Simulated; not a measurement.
# Al3VF: from a guess to a relaxed structure

Where does this trial cell of Al3VF go when cell and atoms are let free?

Method: DFT PBE, scalar-relativistic, plane waves, PAW.

### 1 The system as given

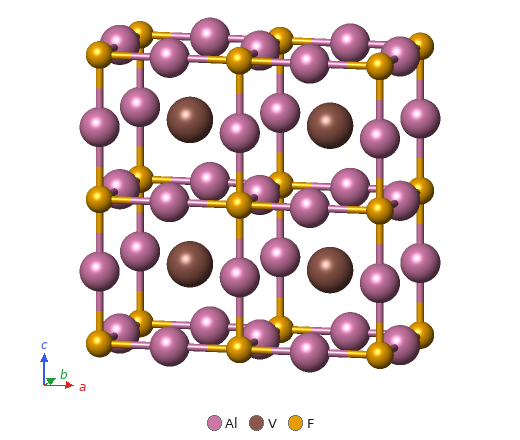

The starting structure, seen slightly off an axis (aluminium pink, vanadium brown, fluorine amber). 2×1×2 cells are drawn. Atoms on the faces are drawn again on the opposite ones.

Structure file:

```xyz
5
Lattice="3.8828 0.0000 0.0000 0.0000 3.8828 0.0000 0.0000 0.0000 3.8828" Properties=species:S:1:pos:R:3 pbc="T T T"
Al    1.9414    0.0000    0.0000
Al    0.0000    1.9414    0.0000
Al    0.0000    0.0000    1.9414
V     1.9414    1.9414    1.9414
F     0.0000    0.0000    0.0000
```

The cell is invented: species swapped into a database cell of MgTlF3 (Pm-3m, No. 221), with F on the Mg sites, V on the Tl sites and Al on the F sites. Lengths come from tabulated atomic sizes and are only a guess.

### 2 A first look at the guess

Contents of input.yaml:

```yaml
crystal:
  lattice:
    - [3.88280162, 0.0, 0.0]
    - [0.0, 3.88280162, 0.0]
    - [0.0, 0.0, 3.88280162]
  atoms:
    - { symbol: Al, position: [0.5, 0.0, 0.0] }
    - { symbol: Al, position: [0.0, 0.5, 0.0] }
    - { symbol: Al, position: [0.0, 0.0, 0.5] }
    - { symbol: V, position: [0.5, 0.5, 0.5], spin: 2.0 }
    - { symbol: F, position: [0.0, 0.0, 0.0] }
basis:
  ecutwfc: 420
kpoints:
  mp_grid: { grid: [4, 4, 4] }
hamiltonian:
  xc: pbe
scf:
  occupations: { method: gaussian, width: 0.1 }
  lower_state_search: "off"
output:
  forces: true
  stress: true
  eigenvalues: true
  populations: true
magnetization:
  spin_polarized: true
```

Run with:

```bash
$ dft run input.yaml --threads 1 --pin off --max-ram 2560MiB --backend cpu --events-out ev --progress --plain --runs-dir out
```

Standard output, shortened:

```text
[...]
SCF converged after 19 iterations
Magnetization: -0.0000 μB (14.5000 up, 14.5000 down)
Absolute magnetization: 0.0000 μB (∫|ρ↑−ρ↓|, with the PAW one-centre terms)
Spin contamination: 0.0000 ħ² per cell (⟨S²⟩ above its minimum at these occupations)
Per-site moments (μB) at R_I (Å): [(-1.5481197610649501e-6, 0.800827834125), (-1.5481197606594854e-6, 0.800827834125), (-1.5481197611514587e-6, 0.800827834125), (-1.1006677661231813e-6, 1.1325415841454465), (-1.380517738814018e-6, 0.800827834125)]
Free energy (F): -5330.310843 eV
[...]
E sigma→0 (E₀):  -5330.301023 eV
Entropy (-TS):   -0.019640 eV (-3.928 meV/atom)
Fermi energy:    12.856335 eV
[...]
  atom   3  Al    -0.00000000     0.00000000     0.00000000
  atom   4  V      0.00000000    -0.00000000    -0.00000000
  atom   5  F     -0.00000000     0.00000000    -0.00000000
[...]
--- Stress (GPa, compression-positive) ---
       31.257794       0.000000       0.000000
        0.000000      31.257794       0.000000
        0.000000       0.000000      31.257794
  P = ⅓ Tr σ = 31.2578 GPa (312.578 kbar)
--- Band table (eV; the first three rows and the last of 20) ---
[... band rows left out ...]
[...]
--- Löwdin populations: 5 sites ---
  site symbol       q [e]    m [muB]
     0     Al      2.9117    -0.0000
     1     Al      2.9117    -0.0000
     2     Al      2.9117    -0.0000
     3      V     12.5792     0.0000
     4      F      7.4218    -0.0000
  spilling = 0.009103 (of n_electrons = 29.000000)
```

Wall time 3.3 s (1 thread of Arm Neoverse V2, shared host); peak memory 0.3 GiB.

Site by site:

| atom | Löwdin electrons |
| --- | --- |
| Al1 | 2.91 |
| Al2 | 2.91 |
| Al3 | 2.91 |
| V4 | 12.58 |
| F5 | 7.42 |

The Löwdin counts miss 0.26 of the 29 electrons, which the atomic orbitals do not span, so they are no charges.

Read-out: pressure 31.3 GPa, largest force 0.00 eV/Å, gap on this mesh none (metal). A guess like this is first relaxed loosely on the coarse mesh.

(Continued in part 2 of 3.)
